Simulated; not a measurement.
Single-point calculation, with input and output: CH$_{5}$Al$_{2}$F (charge +1)

- system: CH$_{5}$Al$_{2}$F, charge +1, multiplicity 2
- method: UKS wB97M-V/x2c-TZVPPall

Some settings of this run were made unusual or wrong on purpose. The geometry comes from this level: PBE0-D4/def2-TZVP.

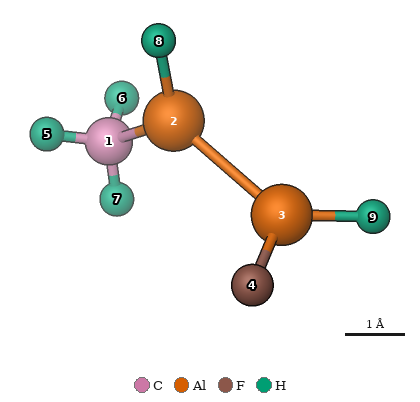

*The structure as given in the input (ball-and-stick view, seen at a tilt; atoms are numbered from 1 in the order of the input). Sticks mark near contacts.*

Bond lengths as drawn: Al–Al 2.60 Å, Al–C 1.96 Å, Al–F 1.66 Å, Al–H 1.59 to 1.60 Å and C–H 1.09 to 1.10 Å.

Input
```yaml
crystal:
  periodic: [false, false, false]
  atoms:
    - {symbol: C, position_ang: [-0.301868, 0.945786, -1.465396]}
    - {symbol: Al, position_ang: [-0.305627, -0.652344, -0.334396]}
    - {symbol: Al, position_ang: [0.568583, -0.683874, 2.112642]}
    - {symbol: F, position_ang: [2.198410, -0.955373, 2.295497]}
    - {symbol: H, position_ang: [0.162689, 0.727477, -2.432799]}
    - {symbol: H, position_ang: [-1.334918, 1.243040, -1.681825]}
    - {symbol: H, position_ang: [0.207827, 1.806207, -1.028186]}
    - {symbol: H, position_ang: [-0.898510, -1.992019, -0.971641]}
    - {symbol: H, position_ang: [-0.208284, -0.485199, 3.489004]}
basis:
  gaussian: {orbitals: x2c-TZVPPall, final_grid: {core_spheres: 1, valence_spheres: 1, degree: 1}}
total_charge: 1
magnetization: {spin_polarized: true, initial_magnetization: 1}
hamiltonian: {xc: {name: wB97M-V}}
```

Launch command:
```bash
dft run in.yaml --threads 2 --pin off --events-out ev --progress --plain --max-ram 4352MiB
```

Output
```
Functional definition: wB97M-V
  name "wB97M-V"
  cite "Mardirossian & Head-Gordon, J. Chem. Phys. 144, 214110 (2016) doi:10.1063/1.4952647"
  cite "Becke, J. Chem. Phys. 107, 8554 (1997) doi:10.1063/1.475007"
  cite "Vydrov & Van Voorhis, J. Chem. Phys. 133, 244103 (2010) doi:10.1063/1.3521275"
  # Of w^i u^j: cxij and so on, Table III.
  parameter omega = 0.3/bohr
  parameter cx = 0.15
  parameter cx01 = 1.007
  parameter cx10 = 0.259
  parameter css00 = 0.443
  parameter css04 = -1.437
  parameter css10 = -4.535
  parameter css20 = -3.390
  parameter css43 = 4.278
  parameter cos00 = 1.000
  parameter cos10 = 1.358
  parameter cos20 = 2.924
  parameter cos21 = -8.812
  parameter cos60 = -1.390
  parameter cos61 = 9.142
  parameter b = 6.0
  parameter c = 0.01
  gx(w, u) = 1 - cx + cx01*u + cx10*w
  gss(w, u) = css00 + css04*u^4 + css10*w + css20*w^2 + css43*w^4*u^3
  gos(w, u) = cos00 + cos10*w + (cos20 + cos21*u)*w^2 + (cos60 + cos61*u)*w^6
  exchange = spin_sum(e_x_unif_sr(omega)*gx(b97_w, b97_u_x)) + cx*exact_x_sr(omega) + exact_x_lr(omega)
  correlation = spin_sum(e_c_pw_mod_same_spin*gss(b97_w, b97_u_same))
      + integral(e_c_pw_mod_opposite_spin*gos(b97_w_opposite, b97_u_opposite)) + vv10(b, c)
1165 factors; their error is unknown
297 factors; integrals over basis functions are off by at most 1.3e-5 eV
mean field evaluation 1: about -17033.8277 eV, gradient 6.2e1 eV
mean field evaluation 2: about -17015.8143 eV, gradient 9.6e1 eV
mean field evaluation 4: about -17047.6959 eV, gradient 4.7e0 eV
mean field evaluation 8: about -17045.0566 eV, gradient 4.0e1 eV
mean field evaluation 16: about -17050.5541 eV, gradient 1.1e-1 eV
mean field -17050.55471406 eV, -626.5963284608 hartree, gradient 5.4e-5 eV, S^2 0.763334; 0 other end points of the search recorded, 0 dependent functions left out
reference -17050.55503637 eV, -626.5963403053 hartree; 23, 22 occupied and 193, 194 virtual orbitals, 1165 factors
Total energy: -17050.55503637 eV, -626.5963403053 hartree
Relativity: scalar
```

What the run reported

```tsv
quantity	value
outcome	converged
total energy	−17050.5550 eV
⟨S²⟩	0.763
SCF solution under orbital rotations	stable
hardware	2 threads of Arm Neoverse V1, 23 GiB of memory available, shared host
wall time	29 s (CPU time 56 s)
peak memory	0.7 GiB
```

What went wrong

This input holds a deliberate fault: grid. The program still converged; that alone doesn't make its numbers results for the intended system.
